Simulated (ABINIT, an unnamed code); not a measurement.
# KI (Cmcm): G0W0 with ABINIT, start to end, part 2 of 2

Wanted: ground state, empty states, screening and self-energy for KI (Cmcm).

ABINIT 10.8.3; LDA and many-body steps on it, plane waves. Known limits of the many-body steps: not at the basis limit; no spin-orbit coupling; coarse k mesh.

So far. Step 2 (Ground state): The gap is direct, at Γ. Step 3 (Empty states on the mesh, 3×3×1 mesh, 347 bands): On this mesh the gap is 3.387 eV.

## Step 4: Screening, 3×3×1 mesh, 317 bands, screening to 176.9 eV

The RPA dielectric matrix is built and inverted for each q.

This step: RPA screening on LDA, plane waves, norm-conserving pseudopotentials.

run.abi

```
acell 3*1.0 Angstrom
rprim 
  2.512660000000 -4.255227000000 0.000000000000
  2.512660000000 4.255227000000 0.000000000000
  0.000000000000 0.000000000000 8.676589000000
ntypat 2
znucl 19 53
natom 4
typat 1 1 2 2
xred 
  0.500000000000 0.500000000000 0.500000000000
  0.500000000000 0.500000000000 0.000000000000
  0.840230000000 0.159770000000 0.250000000000
  0.159770000000 0.840230000000 0.750000000000
pp_dirpath "pseudos"
pseudos "K.upf, I.upf"
ecut 32
ngkpt 3 3 1
nshiftk 1
shiftk 0 0 0
kptopt 1
chksymbreak 0
istwfk *1
occopt 1
irdwfk 1
optdriver 3
nband 317
ecuteps 6.5
inclvkb 2
awtr 1
symchi 1
indata_prefix "in"
outdata_prefix "out"
tmpdata_prefix "tmp"
```

Command:

```bash
OMP_NUM_THREADS=1 mpirun -n 4 abinit run.abi > log
```

Numbers of over 12 decimals in the logs are rounded to 6 here.

Output:

```text
.Version 10.8.3 of ABINIT. v10.8.2 released Aug 2026.

 Symmetries : space group Cm c m (# 63); Bravais oC (1-face-center ortho.)
[... echo of the input left out ...]
== DATASET  1 ==================================================================
-   mpi_nproc: 4, omp_nthreads: 1 (-1 if OMP is not activated)

--- !DatasetInfo
iteration_state: {dtset: 1, }
dimensions: {natom: 4, nkpt: 4, mband: 317, nsppol: 1, nspinor: 1, nspden: 1, mpw: 10852, }
cutoff_energies: {ecut:  32.0, pawecutdg:  -1.0, }
electrons: {nelect:   3.20000000E+01, charge:   0.00000000E+00, occopt:   1.00000000E+00, tsmear:   1.00000000E-02, }

 SCREENING: Calculation of the susceptibility and dielectric matrices

 Based on a program developped by R.W. Godby, V. Olevano, G. Onida, and L. Reining.
 Incorporated in ABINIT by V. Olevano, G.-M. Rignanese, and M. Torrent.
.Using double precision arithmetic ; gwpc =  8

[... cell and pseudopotentials left out ...]
--------------------------------------------------------------------------------

 ==== K-mesh for the wavefunctions ====
 Number of points in the irreducible wedge :     4
[... list of points left out ...]
 Together with  8 symmetry operations and time-reversal symmetry
 yields     9 points in the full Brillouin Zone.

 ==== Q-mesh for the screening function ====
 Number of points in the irreducible wedge :     4
[... list of points left out ...]
 Together with  8 symmetry operations and time-reversal symmetry
 yields     9 points in the full Brillouin Zone.

 setmesh: FFT mesh size selected  =    32x   32x   64
          total number of points  =        65536

 vcoul_init : cutoff-mode = AUXILIARY_FUNCTION
 q-points for optical limit:   1
     1)      0.000010    0.000020    0.000030

- screening: taking advantage of time-reversal symmetry
- Maximum band index for partially occupied states nbvw = 16
- Remaining bands to be divided among processors   nbcw = 301
- Number of bands treated by each node ~75

 Number of electrons calculated from density =   32.0000; Expected =   32.0000
 average of density, n =  0.025557
 r_s =    2.1060
 omega_plasma =   15.4211 [eV]

 calculating chi0 at frequencies [eV] :
  1    0.000000E+00    0.000000E+00
  2    0.000000E+00    1.542107E+01

--------------------------------------------------------------------------------
  q-point number  1        q = ( 0.000000, 0.000000, 0.000000) [r.l.u.]
--------------------------------------------------------------------------------
[... chi0 elements left out ...]
 For q-point:  0.000010 0.000020 0.000030
  dielectric constant =   2.9202
  dielectric constant without local fields =   3.5536

  Average fulfillment of the sum rule on Im[epsilon] for q-point    1 :     85.36  [%]
[... wings left out ...]
  q-point number  2        q = ( 0.333333, 0.000000, 0.000000) [r.l.u.]
--------------------------------------------------------------------------------
[... chi0 elements left out ...]
  Average fulfillment of the sum rule on Im[epsilon] for q-point    2 :     87.46  [%]

 [... 2 further q-points ...]
```

This step gave:

```yaml
eps_infinity_with_local_fields_on_this_mesh_along_the_program_s_q_direction: 2.920
the_same_without_local_fields: 3.554
plasma_frequency: 15.42 eV
plane_waves_in_the_screening_matrix: 1007
```

Local fields lower ε∞ by 18 %. On a Γ-centred mesh this coarse the value itself is usually too large, while a short band sum pulls it down.

## Step 5: Self-energy, 3×3×1 mesh, 317 bands, screening to 176.9 eV

The self-energy is evaluated for the states that the input lists, and the levels follow from it, in one-shot runs by the linearised quasiparticle equation.

This step: G0W0 on LDA, plane waves, norm-conserving pseudopotentials.

Changes to run.abi since step 4:

```diff
@@ -25,8 +25,15 @@
 irdwfk 1
-optdriver 3
+optdriver 4
 nband 317
+gwcalctyp 0
+ecutsigx 32
+symsigma 1
+nkptgw 1
+kptgw 
+  0.0000000000 0.0000000000 0.0000000000
+bdgw 
+  15 18
 ecuteps 6.5
-inclvkb 2
-awtr 1
-symchi 1
+irdscr 1
+ppmodel 1
 indata_prefix "in"
```

Output:

```text
.Version 10.8.3 of ABINIT. v10.8.2 released Aug 2026.

 Symmetries : space group Cm c m (# 63); Bravais oC (1-face-center ortho.)
[... echo of the input left out ...]
== DATASET  1 ==================================================================
-   mpi_nproc: 4, omp_nthreads: 1 (-1 if OMP is not activated)

--- !DatasetInfo
iteration_state: {dtset: 1, }
dimensions: {natom: 4, nkpt: 4, mband: 317, nsppol: 1, nspinor: 1, nspden: 1, mpw: 10852, }
cutoff_energies: {ecut:  32.0, pawecutdg:  -1.0, }
electrons: {nelect:   3.20000000E+01, charge:   0.00000000E+00, occopt:   1.00000000E+00, tsmear:   1.00000000E-02, }

 SIGMA: Calculation of the GW corrections

 Based on a program developped by R.W. Godby, V. Olevano, G. Onida, and L. Reining.
 Incorporated in ABINIT by V. Olevano, G.-M. Rignanese, and M. Torrent.
.Using double precision arithmetic ; gwpc =  8

[... cell and pseudopotentials left out ...]
--------------------------------------------------------------------------------

 ==== K-mesh for the wavefunctions ====
 Number of points in the irreducible wedge :     4
[... list of points left out ...]
 Together with  8 symmetry operations and time-reversal symmetry
 yields     9 points in the full Brillouin Zone.

 ==== Q-mesh for screening function ====
 Number of points in the irreducible wedge :     4
[... list of points left out ...]
 Together with  8 symmetry operations and time-reversal symmetry
 yields     9 points in the full Brillouin Zone.

 vcoul_init : cutoff-mode = AUXILIARY_FUNCTION
 q-points for optical limit:   1
     1)      0.000010    0.000020    0.000030
 setmesh: FFT mesh size selected  =    45x   45x   90
          total number of points  =       182250

 Number of electrons calculated from density =   32.0000; Expected =   32.0000
 average of density, n =  0.025557
 r_s =    2.1060
 omega_plasma =   15.4211 [eV]

 === KS Band Gaps ===
  >>>> For spin  1
   Minimum direct gap =   3.3866 [eV], located at k-point      :   0.0000  0.0000  0.0000
   Fundamental gap    =   3.3866 [eV], Top of valence bands at :   0.0000  0.0000  0.0000
                                       Bottom of conduction at :   0.0000  0.0000  0.0000
 SIGMA fundamental parameters:
 PLASMON POLE MODEL  1
 number of plane-waves for SigmaX                10785
 number of plane-waves for SigmaC and W           1007
 number of plane-waves for wavefunctions         10785
 number of bands                                   317
 number of independent spin polarizations            1
 number of spinorial components                      1
 number of k-points in IBZ                           4
 number of q-points in IBZ                           4
 number of symmetry operations                       8
 number of k-points in BZ                            9
 number of q-points in BZ                            9
 number of frequencies for dSigma/dE                 9
 frequency step for dSigma/dE [eV]                0.25
 number of omega for Sigma on real axis              0
 max omega for Sigma on real axis  [eV]           0.00
 zcut for avoiding poles [eV]                     0.10

 EPSILON^-1 parameters (SCR file):
 dimension of the eps^-1 matrix on file           1007
 dimension of the eps^-1 matrix used              1007
 number of plane-waves for wavefunctions         10785
 number of bands                                   317
 number of q-points in IBZ                           4
 number of frequencies                               2
 number of real frequencies                          1
 number of imag frequencies                          1

 matrix elements of self-energy operator (all in [eV])

 Perturbative Calculation

--- !SelfEnergy_ee
iteration_state: {dtset: 1, }
kpoint     : [   0.000,    0.000,    0.000, ]
spin       : 1
KS_gap     :    3.387
QP_gap     :    5.715
Delta_QP_KS:    2.328
data: !SigmaeeData |
     Band     E0 <VxcDFT>   SigX SigC(E0)      Z dSigC/dE  Sig(E)    E-E0       E
       15  -0.300 -11.028 -14.079   1.288   0.802  -0.247 -12.442  -1.414  -1.714
       16  -0.235 -11.039 -14.083   1.281   0.803  -0.246 -12.454  -1.415  -1.650
       17   3.152  -6.784  -2.828  -2.871   0.842  -0.187  -5.870   0.914   4.065
       18   4.942  -6.642  -2.781  -2.872   0.839  -0.192  -5.813   0.829   5.771

== END DATASET(S) ==============================================================
================================================================================

 -outvars: echo values of variables after computation  --------
           etotal      0.0000000000E+00
            nband         317
             nkpt           4
          spgroup          63
 [... the other variables as echoed above ...]

 Calculation completed.
```

This step gave:

* G0W0 gap on the points computed: 5.715 eV
* starting gap on the mesh: 3.387 eV
* k of the valence top: 0, 0, 0
* k of the conduction bottom: 0, 0, 0
* Z at the valence top: 0.803
* Z at the conduction bottom: 0.842
* least direct G0W0 gap on the computed points: 5.715 eV

The gap on the mesh goes from 3.39 eV to 5.71 eV, a correction of +2.33 eV.

Limits: finite bands, cutoff and mesh; no spin-orbit coupling; coarse k mesh. v1 is the top filled band, c1 the lowest empty one. The levels before and after the correction (eV, zero at the valence-band top of each column):

```
           conduction bottom  valence top
Kohn-Sham               3.39         0.00
     G0W0               5.71         0.00
```

```
           level  energy (eV)
Kohn-Sham   Γ v2       -0.065
Kohn-Sham   Γ v1        0.000
Kohn-Sham   Γ c1        3.387
Kohn-Sham   Γ c2        5.177
     G0W0   Γ v2       -0.064
     G0W0   Γ v1        0.000
     G0W0   Γ c1        5.715
     G0W0   Γ c2        7.421
```

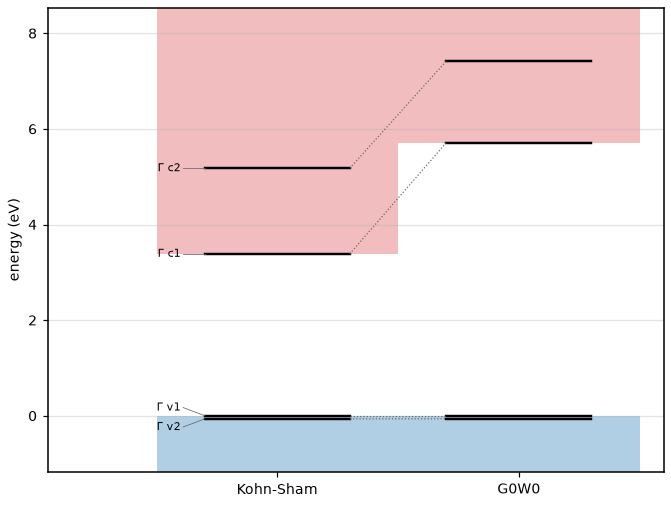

Levels before and after the correction. Shaded: valence and conduction bands.

## Step 7: Outcome

- LDA gap: 3.39 eV, direct
- G0W0 gap on the mesh: 5.71 eV
- GW settings: 3×3×1 mesh, 317 bands, screening to 176.9 eV, Godby-Needs plasmon pole
- known limits: not at the basis limit; no spin-orbit coupling; coarse k mesh

**Reading.** G0W0 moves the gap on the mesh from 3.39 eV to 5.71 eV (+2.33 eV), with Z of 0.80 and 0.84 at the edges. Local fields lower the RPA ε∞ on this mesh from 3.55 to 2.92; a Γ-centred mesh this coarse tends to raise both, most where the direct gap is narrow, while a short band sum lowers them. Only 1 of the mesh's irreducible points was corrected, so a valley elsewhere could overtake. The dearest step here is «empty states on the mesh». Bands and cutoff are finite, so the gap is not at the basis limit. The miss can reach some tenths of an eV and take either sign; the mesh is an error of its own. In the G0W0 run levels were corrected at 1 k point alone, so a gap called «on the mesh» is the least over those, and an edge elsewhere would be missed. The 3×3×1 mesh is coarse for this cell, which bears on the long-range parts of exchange and screening. The many-body steps are scalar-relativistic: spin-orbit coupling is not in them.

[Paths, hosts, dates, memory and timing lines, banners, echoed tables and standing remarks are left out of the program output.]

[Logs are printed without paths, hosts, clocks, repeated set-up lines and the standing remarks that a program may print on its own settings, such as how far it seeks lower states.]

[Runs of the session that timed out or met a known fault of the program may be left out.]

[Hosts, paths, dates, database ids (printed as entryN), source tags and the programs' standing remarks are cut or masked in the printed files.]

[G0W0 gaps are taken among the corrected bands and points alone; a level outside them can change the order at an edge.]

[Where the unnamed code stands beside ABINIT at settings called matched, ABINIT's density can come from a denser mesh and the files from another edition; pairs whose starting gaps differed by over 0.03 eV were left out, so agreement reads better than it is.]
